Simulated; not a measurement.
# Neighbours in LaMg, shell by shell

LaMg (space group Pm3̄m, No. 221); a = 3.910 Å. The picture shows the structure after relaxing cell and atoms with PBEsol.

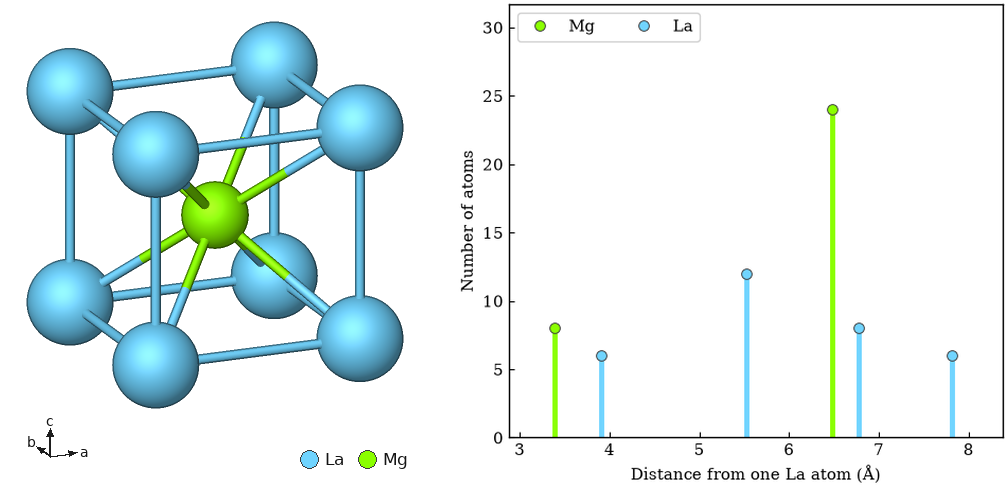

Counting outward from one La, the atoms come in shells: 8 Mg at 3.39 Å, 6 La at 3.91 Å, 12 La at 5.53 Å and 24 Mg at 6.48 Å. A pair distribution function has its peaks at these distances, each broadened by the atoms' motion. The nearest other La atoms lie 3.91 Å away, 1.15 times as far as the first shell.

| distance (Å) | element | atoms |
| --- | --- | --- |
| 3.386 | Mg | 8 |
| 3.910 | La | 6 |
| 5.529 | La | 12 |
| 6.484 | Mg | 24 |
| 6.772 | La | 8 |
| 7.820 | La | 6 |

The run says nothing on whether this crystal structure is the stable one.

Cost of the run (cell relaxation, PBEsol, LaMg, 4 atoms, k-mesh 7×10×7, cutoff 420 eV): 26 s of wall time on 4 threads of Arm Neoverse V2, shared host.
